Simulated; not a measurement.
**Al₂HO (quartet): correlated methods under varied settings**

What do other methods and options give for Al₂HO (quartet) at this geometry, and how long do they take?

Method: the settings change from run to run; program: unnamed code, Gaussian basis.

17 further runs of the same task are left out: 5 that didn't finish, 12 set aside as unsound or not needed.

### 1 The system

The geometry is a PBE0/def2-TZVP stationary point (not a proven minimum).

4 atoms, charge 0, spin multiplicity 4.

Atoms are counted from 1 here; the program's logs count them from 0.

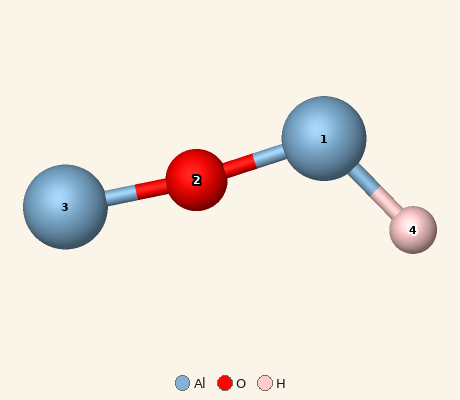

The structure; aluminium light blue, oxygen red, hydrogen pink; atoms are numbered from 1 in the order of the file.

### 2 MP2 on UHF/cc-pVDZ

Contents of in.yaml:

```yaml
crystal:
  periodic: [false, false, false]
  atoms:
    - {symbol: Al, position_ang: [0.000000, -0.111408, 1.648884]}
    - {symbol: O, position_ang: [0.000000, 0.054822, -0.034166]}
    - {symbol: Al, position_ang: [0.000000, 0.031868, -1.721810]}
    - {symbol: H, position_ang: [0.000000, 1.258991, 2.494483]}
basis:
  gaussian: {orbitals: cc-pVDZ}
magnetization: {spin_polarized: true, initial_magnetization: 3}
correlation: {method: mp2, electrons: outside_noble_gas}
scf: {lower_state_search: full}
output: {forces: true}
```

On the command line:

```bash
> dft run in.yaml --threads 1 --pin off --events-out ev --progress --plain --max-ram 2393MiB
```

Log:

```text
Functional definition: HF
  name "HF"
  cite "Fock, Z. Phys. 61, 126 (1930) doi:10.1007/BF01340294"
  parent pbe
  exchange = exact_x
  correlation = 0
533 factors; integrals over basis functions are off by at most 1.0e-3 eV
mean field evaluation 1: about -15211.1048 eV, gradient 2.9e1 eV
mean field evaluation 2: about -15211.1108 eV, gradient 2.9e1 eV
mean field evaluation 4: about -15216.7907 eV, gradient 4.6e0 eV
mean field evaluation 8: about -15218.3419 eV, gradient 3.5e-1 eV
mean field evaluation 16: about -15218.3130 eV, gradient 1.8e-1 eV
mean field evaluation 32: about -15214.4975 eV, gradient 2.0e-1 eV
mean field evaluation 64: about -15218.3410 eV, gradient 6.2e-2 eV
mean field evaluation 96: about -15218.2727 eV, gradient 1.9e0 eV
mean field evaluation 128: about -15214.8105 eV, gradient 3.0e0 eV
mean field evaluation 160: about -15218.3421 eV, gradient 2.0e-2 eV
mean field evaluation 192: about -15172.4707 eV, gradient 9.5e1 eV
mean field evaluation 224: about -15214.9074 eV, gradient 4.9e0 eV
mean field evaluation 256: about -15215.1825 eV, gradient 3.4e-3 eV
mean field -15218.34210447 eV, -559.2637569765 hartree, gradient 3.6e-6 eV, S^2 3.758258; 18 other end points of the search recorded, 0 dependent functions left out
11 core orbitals not correlated: weight in the atoms' cores, before any rotation towards them, 1.000 or more for the frozen orbitals, at most 0.000 for the correlated occupied ones
reference -15218.34210447 eV, -559.2637569765 hartree; 8, 5 occupied and 36, 39 virtual orbitals, 533 factors
second order -6.85195567 eV of doubles, -0.00000000 eV of singles
the calculation of the forces begins
Total energy: -15225.19406014 eV, -559.5155617029 hartree
Atom 0 at     0.000000    -0.111408     1.648884 Å, force     0.000000    -0.002146     1.253966 eV/Å
Atom 1 at     0.000000     0.054822    -0.034166 Å, force    -0.000000     0.096633     0.205656 eV/Å
Atom 2 at     0.000000     0.031868    -1.721810 Å, force    -0.000000    -0.015325    -1.457193 eV/Å
Atom 3 at     0.000000     1.258991     2.494483 Å, force     0.000000    -0.079162    -0.002429 eV/Å
Dipole moment:     0.000000    -0.112095    -0.120688 e Å
```

Wall time 4.6 s (1 thread of Arm Neoverse V2, shared host).

From the report: ⟨S²⟩ of the determinant 3.758 (pure quartet: 3.75).

### 3 CCSD(T)/cc-pVDZ

in.yaml: that of step 2 with these lines changed.

```diff
@@ -8,6 +8,7 @@
 basis:
-  gaussian: {orbitals: cc-pVDZ}
+  gaussian: {orbitals: cc-pVDZ, fitting: {mean_field: def2-universal-jkfit}}
 magnetization: {spin_polarized: true, initial_magnetization: 3}
-correlation: {method: mp2, electrons: outside_noble_gas}
-scf: {lower_state_search: full}
-output: {forces: true}
+hamiltonian: {xc: {name: r2SCAN}}
+correlation: {method: ccsd_t, electrons: outside_noble_gas}
+accuracy: high
+scf: {lower_state_search: off}
```

Same command.

Log:

```text
Functional definition: r2SCAN
  name "r2SCAN"
  cite "Furness, Kaplan, Ning, Perdew & Sun, J. Phys. Chem. Lett. 11, 8208 (2020) doi:10.1021/acs.jpclett.0c02405"
  cite "Furness, Kaplan, Ning, Perdew & Sun, J. Phys. Chem. Lett. 11, 9248 (2020) doi:10.1021/acs.jpclett.0c03077"
  parent r2scan
  parameter k0 = 0.174
  parameter k1 = 0.065
  parameter a1 = 4.9479
  exchange = r2scan_x(k0 = k0, k1 = k1, a1 = a1)
  correlation = r2scan_c
these checks for a lower state are left out or cut short: stability, starts, cluster_reference, orbital_swaps, neighbouring_geometries, increment
351 factors; integrals over basis functions are off by at most 4.1e-1 eV
mean field evaluation 1: about -15240.9693 eV, gradient 4.6e1 eV
mean field evaluation 2: about -15240.9716 eV, gradient 4.6e1 eV
mean field evaluation 4: about -15252.2351 eV, gradient 7.7e0 eV
mean field evaluation 8: about -15252.7467 eV, gradient 2.2e-1 eV
mean field evaluation 16: about -15252.7444 eV, gradient 6.3e-5 eV
mean field -15252.74443361 eV, -560.5280192535 hartree, gradient 1.8e-8 eV, S^2 3.757174; 0 other end points of the search recorded, 0 dependent functions left out
11 core orbitals not correlated: weight in the atoms' cores, before any rotation towards them, 1.000 or more for the frozen orbitals, at most 0.000 for the correlated occupied ones
reference -15217.69507183 eV, -559.2399789657 hartree; 8, 5 occupied and 36, 39 virtual orbitals, 351 factors
second order -7.47003396 eV of doubles, -0.35957021 eV of singles
cycle   1  -7.36811489 eV  change    4.6e-1 eV  update   1.2e-1
cycle   2  -7.67524368 eV  change   -3.1e-1 eV  update   5.8e-2
cycle   3  -7.78404911 eV  change   -1.1e-1 eV  update   1.6e-2
cycle   4  -7.78738588 eV  change   -3.3e-3 eV  update   7.9e-3
cycle   5  -7.78838640 eV  change   -1.0e-3 eV  update   4.5e-3
cycle   6  -7.78905362 eV  change   -6.7e-4 eV  update   1.8e-3
cycle   7  -7.78877299 eV  change    2.8e-4 eV  update   7.9e-4
cycle   8  -7.78895711 eV  change   -1.8e-4 eV  update   2.8e-4
cycle   9  -7.78904688 eV  change   -9.0e-5 eV  update   1.4e-4
cycle  10  -7.78899310 eV  change    5.4e-5 eV  update   6.4e-5
cycle  11  -7.78901396 eV  change   -2.1e-5 eV  update   3.2e-5
cycle  12  -7.78901166 eV  change    2.3e-6 eV  update   1.5e-5
cycle  13  -7.78901048 eV  change    1.2e-6 eV  update   5.9e-6
cycle  14  -7.78901459 eV  change   -4.1e-6 eV  update   2.2e-6
cycle  15  -7.78901359 eV  change    1.0e-6 eV  update   1.1e-6
cycle  16  -7.78901345 eV  change    1.4e-7 eV  update   5.0e-7
cycle  17  -7.78901362 eV  change   -1.7e-7 eV  update   2.4e-7
cycle  18  -7.78901346 eV  change    1.6e-7 eV  update   1.2e-7
cycle  19  -7.78901349 eV  change   -3.3e-8 eV  update   7.0e-8
cycle  20  -7.78901355 eV  change   -5.3e-8 eV  update   3.9e-8
cycle  21  -7.78901369 eV  change   -1.4e-7 eV  update   6.5e-8
cycle  22  -7.78901368 eV  change    1.6e-8 eV  update   2.4e-8
cycle  23  -7.78901369 eV  change   -1.7e-8 eV  update   1.1e-8
cycle  24  -7.78901369 eV  change    3.1e-9 eV  update   5.1e-9
cycle  25  -7.78901369 eV  change   -1.6e-9 eV  update   2.1e-9
cycle  26  -7.78901369 eV  change   6.5e-10 eV  update  8.4e-10
perturbative correction -0.24916799 eV, -0.0091567547 hartree
Total energy: -15225.73325351 eV, -559.5353766939 hartree
Checks for a lower state left out: stability, starts, cluster_reference, orbital_swaps, neighbouring_geometries, increment
```

Wall time 9.5 s (1 thread of Arm Neoverse V2, shared host).

From the report: ⟨S²⟩ of the determinant 3.757 (pure quartet: 3.75); correlation -8.0382 eV; T1 0.035; largest double amplitude 0.03. The orbitals are Kohn-Sham ones, so correlation energy and T1 don't compare with those on Hartree-Fock orbitals.

### 4 CCSD on UHF/cc-pVDZ

Contents of in.yaml:

```yaml
crystal:
  periodic: [false, false, false]
  atoms:
    - {symbol: Al, position_ang: [0.000000, -0.111408, 1.648884]}
    - {symbol: O, position_ang: [0.000000, 0.054822, -0.034166]}
    - {symbol: Al, position_ang: [0.000000, 0.031868, -1.721810]}
    - {symbol: H, position_ang: [0.000000, 1.258991, 2.494483]}
basis:
  gaussian: {orbitals: cc-pVDZ}
magnetization: {spin_polarized: true, initial_magnetization: 3}
correlation: {method: ccsd, electrons: outside_noble_gas}
output: {forces: true}
```

Launched as before.

Log:

```text
Functional definition: HF
  name "HF"
  cite "Fock, Z. Phys. 61, 126 (1930) doi:10.1007/BF01340294"
  parent pbe
  exchange = exact_x
  correlation = 0
533 factors; integrals over basis functions are off by at most 1.0e-3 eV
mean field evaluation 1: about -15211.1048 eV, gradient 2.9e1 eV
mean field evaluation 2: about -15211.1108 eV, gradient 2.9e1 eV
mean field evaluation 4: about -15216.7907 eV, gradient 4.6e0 eV
mean field evaluation 8: about -15218.3419 eV, gradient 3.5e-1 eV
mean field evaluation 16: about -15212.9291 eV, gradient 2.9e1 eV
mean field evaluation 32: about -15218.3421 eV, gradient 9.2e-5 eV
mean field evaluation 64: about -15218.3115 eV, gradient 2.9e-1 eV
mean field evaluation 96: about -15214.5037 eV, gradient 3.2e-1 eV
mean field evaluation 128: about -15218.3096 eV, gradient 1.8e-1 eV
mean field evaluation 160: about -15213.3710 eV, gradient 7.2e0 eV
mean field evaluation 192: about -15215.1824 eV, gradient 1.7e-2 eV
mean field evaluation 224: about -15215.1764 eV, gradient 2.3e-1 eV
mean field evaluation 256: about -15215.1530 eV, gradient 2.5e-1 eV
mean field evaluation 288: about -15215.1597 eV, gradient 1.6e-1 eV
mean field evaluation 320: about -15212.9596 eV, gradient 1.9e0 eV
mean field evaluation 352: about -15215.4583 eV, gradient 2.9e-2 eV
mean field evaluation 384: about -15215.6621 eV, gradient 2.4e-2 eV
mean field evaluation 416: about -15218.2627 eV, gradient 1.3e0 eV
mean field evaluation 448: about -15218.2912 eV, gradient 1.4e0 eV
mean field evaluation 480: about -15214.7395 eV, gradient 8.0e-3 eV
mean field evaluation 512: about -15215.1923 eV, gradient 2.6e-1 eV
mean field evaluation 544: about -15215.1715 eV, gradient 1.8e-1 eV
mean field evaluation 576: about -15215.1688 eV, gradient 2.0e-1 eV
mean field evaluation 608: about -15214.6315 eV, gradient 2.8e-1 eV
mean field -15218.34210447 eV, -559.2637569765 hartree, gradient 3.6e-6 eV, S^2 3.758258; 19 other end points of the search recorded, 0 dependent functions left out
determinant -15218.34210447 eV, -559.2637569765 hartree, with singles and doubles -15225.59711729 eV, -559.5303737800 hartree
determinant -15218.31001269 eV, -559.2625776254 hartree, with singles and doubles -15225.53360202 eV, -559.5280396369 hartree
determinant -15215.66225945 eV, -559.1652744886 hartree, with singles and doubles -15223.13455211 eV, -559.4398761788 hartree
determinant -15215.58111963 eV, -559.1622926549 hartree, with singles and doubles -15223.07967181 eV, -559.4378593650 hartree
determinant -15215.54969653 eV, -559.1611378774 hartree, with singles and doubles -15222.91541382 eV, -559.4318229952 hartree
determinant -15215.45832988 eV, -559.1577802150 hartree, with singles and doubles -15222.97894760 eV, -559.4341578185 hartree
determinant -15215.18246745 eV, -559.1476424576 hartree, with singles and doubles -15222.11158081 eV, -559.4022826769 hartree
determinant -15214.85825435 eV, -559.1357278462 hartree, with singles and doubles -15221.76663725 eV, -559.3896062350 hartree
determinant -15214.49672645 eV, -559.1224419407 hartree, with singles and doubles -15221.42009625 eV, -559.3768710880 hartree
determinant -15218.34210447 eV, -559.2637569765 hartree, with singles and doubles -15225.59875708 eV, -559.5304340411 hartree
determinant -15218.31001269 eV, -559.2625776254 hartree, with singles and doubles -15225.53491367 eV, -559.5280878391 hartree
11 core orbitals not correlated: weight in the atoms' cores, before any rotation towards them, 1.000 or more for the frozen orbitals, at most 0.000 for the correlated occupied ones
reference -15218.34210447 eV, -559.2637569765 hartree; 8, 5 occupied and 36, 39 virtual orbitals, 533 factors
second order -6.85195567 eV of doubles, -0.00000000 eV of singles
cycle   1  -7.25665216 eV  change    4.5e-7 eV  update   3.2e-6
cycle   2  -7.25665097 eV  change    1.2e-6 eV  update   2.0e-6
cycle   3  -7.25665036 eV  change    6.1e-7 eV  update   1.3e-6
cycle   4  -7.25664979 eV  change    5.7e-7 eV  update   4.9e-7
cycle   5  -7.25664988 eV  change   -9.1e-8 eV  update   2.1e-7
cycle   6  -7.25665004 eV  change   -1.6e-7 eV  update   8.9e-8
cycle   7  -7.25665004 eV  change   5.3e-10 eV  update   4.7e-8
cycle   8  -7.25665005 eV  change   -1.4e-8 eV  update   2.9e-8
cycle   9  -7.25665006 eV  change   -4.6e-9 eV  update   2.1e-8
cycle  10  -7.25665005 eV  change    1.4e-9 eV  update   1.7e-8
cycle  11  -7.25665006 eV  change  -8.8e-10 eV  update   1.3e-8
the calculation of the forces begins
the multipliers restart with 30 DIIS vectors
Total energy: -15225.59875453 eV, -559.5304339473 hartree
Atom 0 at     0.000000    -0.111408     1.648884 Å, force    -0.000000    -0.077522     1.110908 eV/Å
Atom 1 at     0.000000     0.054822    -0.034166 Å, force    -0.000000     0.091801     0.178245 eV/Å
Atom 2 at     0.000000     0.031868    -1.721810 Å, force     0.000000    -0.013644    -1.326657 eV/Å
Atom 3 at     0.000000     1.258991     2.494483 Å, force     0.000000    -0.000635     0.037504 eV/Å
Dipole moment:    -0.000000    -0.101333    -0.120891 e Å
```

It took 41 s on 1 thread of Arm Neoverse V2, shared host.

From the report: ⟨S²⟩ of the determinant 3.758 (pure quartet: 3.75); correlation -7.2567 eV; T1 0.025; largest double amplitude 0.03.

(Part 1 of 2 ends here.)
